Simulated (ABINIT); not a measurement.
# Electron bands of TlBr

TlBr, orthorhombic, space group Cmcm (No. 63); a = 4.420 Å, b = 12.445 Å and c = 4.972 Å. The bands below were taken from an LDA calculation by ABINIT (a plane-wave cutoff of 735 eV). Dots are the computed points. Zero is the top of the valence band.

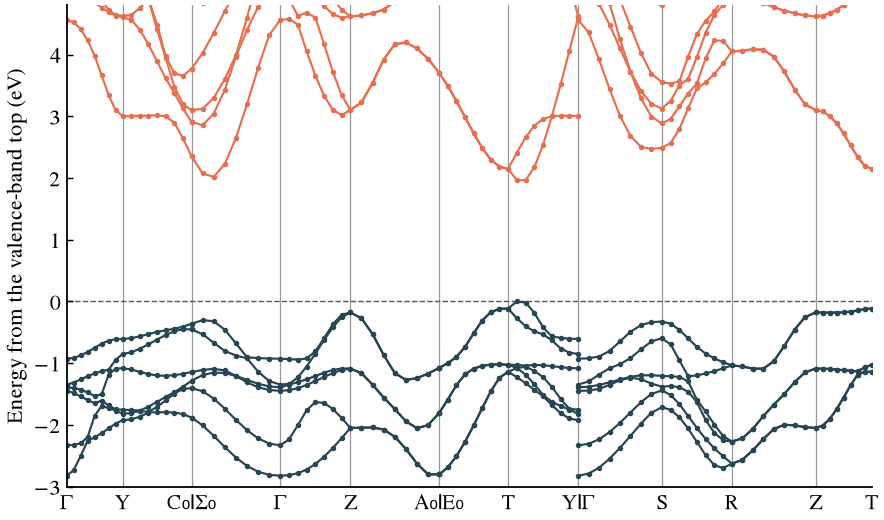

## Read from the plot

1. Where on the path is the highest filled state?
2. Where is the bottom of the conduction band?
3. Is the gap on this path direct, and how large is it?

## Answers

1. Between T and Y (about 13 % of the way from T).
2. Between T and Y (about 25 % of the way from T).
3. It is indirect, but only by 2 meV: 1.97 eV.

Gaps from LDA tend to fall short of measured ones, often by a third or more. Spin–orbit coupling is left out; with Tl in the crystal it would split and shift some of these bands, gaps included. This is not the usual form of TlBr, which has the space group Pm3̄m.

Measured cost of this study's runs, whether or not they are used above (ABINIT, LDA, TlBr, 4 atoms, cutoff 27 Ha), all on 4 MPI ranks of Intel Xeon Platinum 8259CL at 2.50GHz (Skylake/Cascade Lake), shared host:

| run | k-mesh | wall time |
| --- | --- | --- |
| SCF | 6×6×4 | 2.8 min |
| bands | – | 2.7 min |

Each time is that of one step. Some steps read the files of earlier runs, which need not all be listed here.
